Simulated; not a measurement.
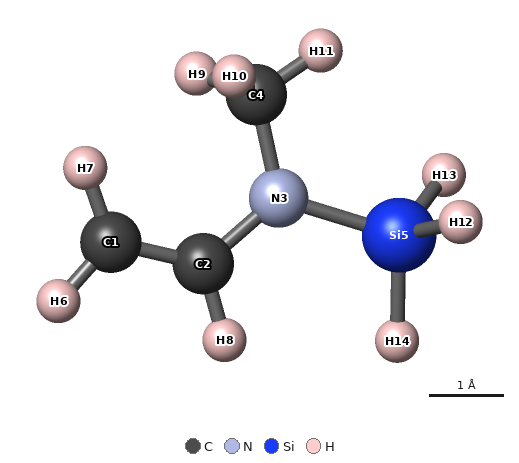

**Figure 1.** The structure (ball-and-stick view, seen at a tilt; atoms are numbered from 1 in the order of the input).

C3H9NSi: single-point calculation

The run: single-point calculation of C3H9NSi. Method and program: RKS B2PLYP/aug-cc-pVDZ.

The geometry comes from this level: PBE0-D4/def2-TZVP. Figures and captions count atoms from 1; the log counts them from 0 in places.

The input:
```yaml
crystal:
  periodic: [false, false, false]
  atoms:
    - {symbol: C, position_ang: [-1.862054, 1.139328, -0.107017]}
    - {symbol: C, position_ang: [-1.151590, 0.029842, -0.327262]}
    - {symbol: N, position_ang: [0.193326, -0.154357, -0.080708]}
    - {symbol: C, position_ang: [0.925401, 0.963209, 0.468490]}
    - {symbol: Si, position_ang: [0.957000, -1.703441, -0.206558]}
    - {symbol: H, position_ang: [-2.911043, 1.156957, -0.366585]}
    - {symbol: H, position_ang: [-1.437983, 2.037353, 0.322223]}
    - {symbol: H, position_ang: [-1.640645, -0.841374, -0.754686]}
    - {symbol: H, position_ang: [0.848870, 1.835511, -0.189942]}
    - {symbol: H, position_ang: [0.545002, 1.249262, 1.456463]}
    - {symbol: H, position_ang: [1.981688, 0.706593, 0.569549]}
    - {symbol: H, position_ang: [1.176141, -2.348226, 1.119310]}
    - {symbol: H, position_ang: [2.288440, -1.533507, -0.845172]}
    - {symbol: H, position_ang: [0.074548, -2.566450, -1.029406]}
basis:
  gaussian: {orbitals: aug-cc-pVDZ, fitting: {mean_field: cc-pVTZ-jkfit}}
hamiltonian: {xc: {name: B2PLYP}}
output: {forces: true}
```

Command:
```bash
dft run in.yaml --threads 4 --pin off --events-out ev --progress --plain --max-ram 10444MiB
```

The program's output:
```
Functional definition: B2PLYP
  name "B2PLYP"
  cite "Grimme, J. Chem. Phys. 124, 034108 (2006) doi:10.1063/1.2148954"
  cite "Becke, Phys. Rev. A 38, 3098 (1988) doi:10.1103/PhysRevA.38.3098"
  cite "Lee, Yang & Parr, Phys. Rev. B 37, 785 (1988) doi:10.1103/PhysRevB.37.785"
  parameter a = 0.53
  parameter c = 0.27
  exchange = (1 - a)*b88_x + a*exact_x
  correlation = (1 - c)*lyp_c + c*(mp2_os + mp2_ss)
707 factors; integrals over basis functions are off by at most 2.8e-1 eV
mean field evaluation 1: about -12603.2632 eV, gradient 5.3e1 eV
mean field evaluation 2: about -12603.2579 eV, gradient 5.3e1 eV
mean field evaluation 4: about -12610.0843 eV, gradient 7.6e0 eV
mean field evaluation 8: about -12610.2039 eV, gradient 1.2e-1 eV
mean field evaluation 16: about -12610.2039 eV, gradient 1.1e-5 eV
mean field -12610.20393555 eV, -463.4164471284 hartree, gradient 4.5e-6 eV, S^2 0.000000; 0 other end points of the search recorded, 0 dependent functions left out
9 core orbitals not correlated: weight in the atoms' cores, before any rotation towards them, 1.000 or more for the frozen orbitals, at most 0.000 for the correlated occupied ones
reference -12610.20418484 eV, -463.4164562896 hartree; 15, 15 occupied and 176, 176 virtual orbitals, 707 factors
second order -24.05623848 eV of doubles, -0.00000000 eV of singles
the calculation of the forces begins
Total energy: -12616.69936923 eV, -463.6551499133 hartree
Atom 0 at    -1.862054     1.139328    -0.107017 Å, force    -0.381446     0.630718     0.130809 eV/Å
Atom 1 at    -1.151590     0.029842    -0.327262 Å, force     0.023199    -0.592989    -0.180164 eV/Å
Atom 2 at     0.193326    -0.154357    -0.080708 Å, force    -0.042983     0.389950    -0.030387 eV/Å
Atom 3 at     0.925401     0.963209     0.468490 Å, force     0.150038     0.232901     0.113274 eV/Å
Atom 4 at     0.957000    -1.703441    -0.206558 Å, force     0.386477    -0.841871    -0.085817 eV/Å
Atom 5 at    -2.911043     1.156957    -0.366585 Å, force    -0.228261     0.006202    -0.055500 eV/Å
Atom 6 at    -1.437983     2.037353     0.322223 Å, force     0.062484     0.192349     0.084678 eV/Å
Atom 7 at    -1.640645    -0.841374    -0.754686 Å, force    -0.121824    -0.143957    -0.085470 eV/Å
Atom 8 at     0.848870     1.835511    -0.189942 Å, force    -0.009953     0.168573    -0.116196 eV/Å
Atom 9 at     0.545002     1.249262     1.456463 Å, force    -0.071104     0.063309     0.191518 eV/Å
Atom 10 at     1.981688     0.706593     0.569549 Å, force     0.189786    -0.041374     0.022615 eV/Å
Atom 11 at     1.176141    -2.348226     1.119310 Å, force     0.012976    -0.034814     0.096124 eV/Å
Atom 12 at     2.288440    -1.533507    -0.845172 Å, force     0.078582     0.016279    -0.041180 eV/Å
Atom 13 at     0.074548    -2.566450    -1.029406 Å, force    -0.047972    -0.045275    -0.044305 eV/Å
Dipole moment:     0.203021    -0.024350     0.040784 e Å
```

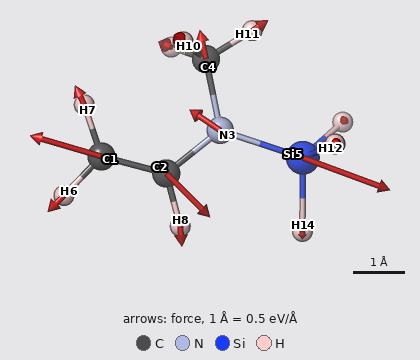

**Figure 2.** Forces on the atoms as red arrows (ball-and-stick view, seen at a tilt; atoms are numbered from 1 in the order of the input). The largest act on Si5 (0.93 eV/Å); C1 (0.75 eV/Å); C2 (0.62 eV/Å); N3 (0.39 eV/Å), among others. The geometry is not a stationary point of this energy.

Results in brief:

```json
{"quantity": "outcome", "value": "converged"}
{"quantity": "total energy", "value": "−12616.6994 eV"}
{"quantity": "mean-field energy", "value": "−12610.2042 eV"}
{"quantity": "SCF solution under orbital rotations", "value": "stable"}
{"quantity": "largest force (length of the vector)", "value": "0.930 eV/Å"}
{"quantity": "dipole moment", "value": "1.00 D"}
{"quantity": "hardware", "value": "4 threads of Intel Xeon @ 2.50GHz, 15 GiB of memory available, shared host"}
{"quantity": "wall time", "value": "9.5 s (CPU time 34 s)"}
{"quantity": "peak memory", "value": "0.58 GiB"}
```
